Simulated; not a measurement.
## Single-point calculation of Ga2CuAs2 (part 1 of 2)

The run: single-point calculation of Ga2CuAs2 (slab, 5 atoms in the cell). Method and program: DFT PBE+D3(BJ), scalar-relativistic, plane waves, PAW, PAW set soft_1, spin-polarised.

The structure derives from an entry of the Crystallography Open Database. Figures and captions count atoms from 1; the log counts them from 0 in places.

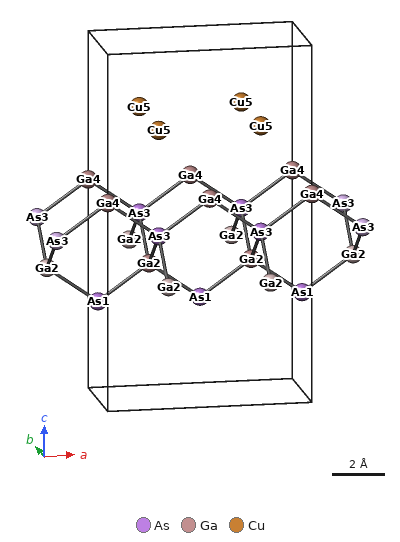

*The structure as given in the input (ball-and-stick view of the 2 × 1 repeat of the cell, with the vacuum cut short, seen slightly off an axis; neighbours outside the cell are drawn fainter; atoms are numbered from 1 in the order of the input). An atom can appear more than once, as a periodic image.*

Key numbers:

- outcome: converged
- electrons treated: 75
- free energy: −23900.9404 eV
- work function, top face: 4.49 eV
- work function, bottom face: 5.67 eV
- Fermi energy: −0.993 eV
- gap on the k-point mesh: none (metallic)
- net moment of the cell: 0.00 μB
- integrated absolute moment: 0.00 μB
- work function (upper face): 4.49 eV
- largest force (length of the vector): 0.924 eV/Å
- hardware: 1 thread of AMD EPYC (Zen 3), 32 GiB of memory available, shared host
- wall time: 3.4 min
- peak memory: 0.74 GiB

Remarks:

The program warns: some starting moments were not kept.

Input:
```yaml
crystal:
  lattice:
    - [4.0137031116, 0.0, 0.0]
    - [0.0, 4.0137031116, 0.0]
    - [0.0, 0.0, 21.7700524439]
  atoms:
    - { symbol: As, position: [0.0, 0.5, 0.1837386479] }
    - { symbol: Ga, position: [0.5, 0.5, 0.2489226132] }
    - { symbol: As, position: [0.5, 0.0, 0.3197960118] }
    - { symbol: Ga, position: [0.0, 0.0, 0.3844755297] }
    - { symbol: Cu, position: [0.5, 0.0, 0.5130925832], spin: 1.0 }
basis:
  ecutwfc: 420
kpoints:
  mp_grid: { grid: [7, 7, 1] }
hamiltonian:
  xc: pbe
  pseudopotentials: { kind: paw, paw: { folder: soft_1 } }
  dispersion: d3bj
scf:
  occupations: { method: gaussian, width: 0.05 }
output:
  forces: true
  eigenvalues: true
  populations: true
magnetization:
  spin_polarized: true
efield:
  axis: 3
  dipole_correction: true
  ramp_width: 0.04
```

Command:
```bash
dft run input.yaml --threads 1 --pin off --max-ram 3072MiB --backend cpu --events-out ev --progress --plain --runs-dir out
```

What the program printed:
```
Engine: dft, x86_64-unknown-linux-gnu
Pseudopotentials: kind: paw
Pseudopotential: As, paw, valence charge 15, recommended cutoff 420 eV (normal), [file]
Pseudopotential: Ga, paw, valence charge 13, recommended cutoff 420 eV (normal), [file]
Pseudopotential: Cu, paw, valence charge 19, recommended cutoff 420 eV (normal), [file]
Functional definition: PBE
  parameter kappa = 0.804
  parameter beta = 0.06672455060314922
  exchange = pbe_x(kappa = kappa, mu = beta*pi^2/3)
  correlation = pbe_c(beta = beta)
Crystal: 5 atoms, lattice volume = 350.711 Å³
Basis set: ecut = 420 eV, 6849 PW (Γ), exchange–correlation on 54×54×300 points (8 copies of the dense FFT grid, shifted against one another)
Bands: 46, of which v1, the nominal top of the filled ones, is band 38 counted from 1 (37 counted from 0)
Symmetry: 4 space group operations
k-points: 16 of 49
Non-local potential: As, projectors of the file, l = 0: 2, l = 1: 2, l = 2: 3, l = 3: 1
Non-local potential: Ga, projectors of the file, l = 0: 2, l = 1: 2, l = 2: 3, l = 3: 1
Non-local potential: Cu, projectors of the file, l = 0: 3, l = 1: 2, l = 2: 3, l = 3: 1
PAW form: soft (Blöchl's): semilocal exchange-correlation on the pseudo side does not see the compensation charge
PAW one-centre angular grid: As, 590 points (default); XC on 64 Gauss nodes
PAW one-centre angular grid: Ga, 590 points (default); XC on 64 Gauss nodes
PAW one-centre angular grid: Cu, 590 points (default); XC on 64 Gauss nodes
Initial density: superposition of atomic densities (neutral atoms: chi_scale 0, normalization atom)
Starting moments: Σ|m| = 1 μB on 1 of 5 sites
Initial wavefunctions: pseudopotential atomic-orbital guess
Functional: x = pbe(κ = 0.804, μ = 0.2195149727645171), c = pbe(β = 0.06672455060314922)
```
